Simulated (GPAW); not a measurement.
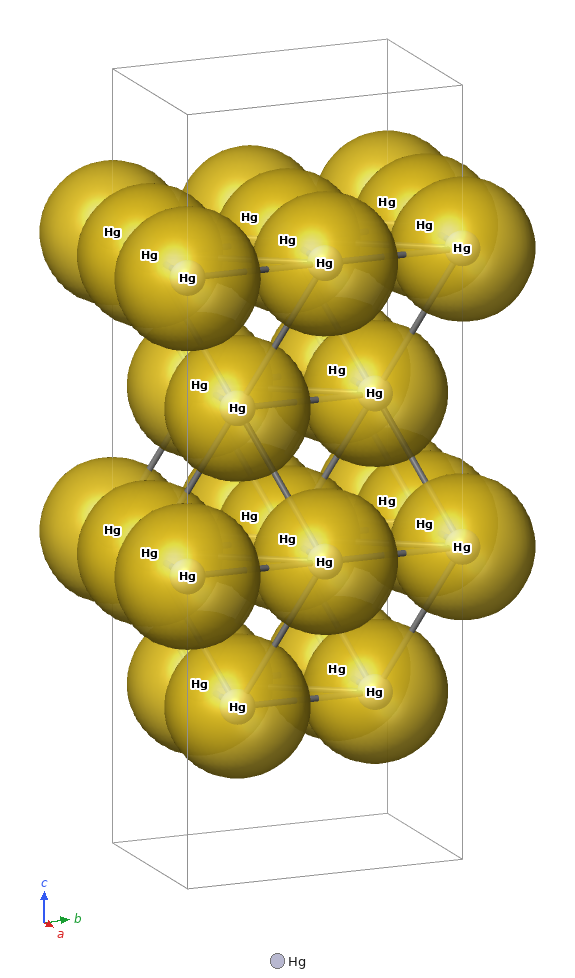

Figure. Hg (slab). Isosurface of the valence pseudo-density at 0.15 e/Å³ (yellow), seen slightly off an axis. Sticks mark near contacts.

The calculation used GPAW Kohn-Sham DFT of a periodic cell, PBE, GPAW PAW data sets (gpaw-data 1.2.1) (GPAW).

In a PAW calculation such maps are meaningful between the atoms, not at the nuclei.

> What does this surface tell about the bonding?

At this value the density breaks into separate islands; it holds about 90 % of the electrons treated as valence. It bridges none of the near contacts. It is pinched off along the shortest Hg–Hg (3.44 Å) and Hg–Hg (3.60 Å) contacts. On the grid the lowest density along these lines, outside the cores, is 0.1 e/Å³ (Hg–Hg, 3.44 Å) and 0.08 e/Å³ (Hg–Hg, 3.60 Å).

Cost: a run of the PBE single point behind this (4 atoms in its input) needed 3.4 min (wall time) on one thread of Intel Xeon Platinum 8488C (Sapphire Rapids). The host was shared with other jobs.
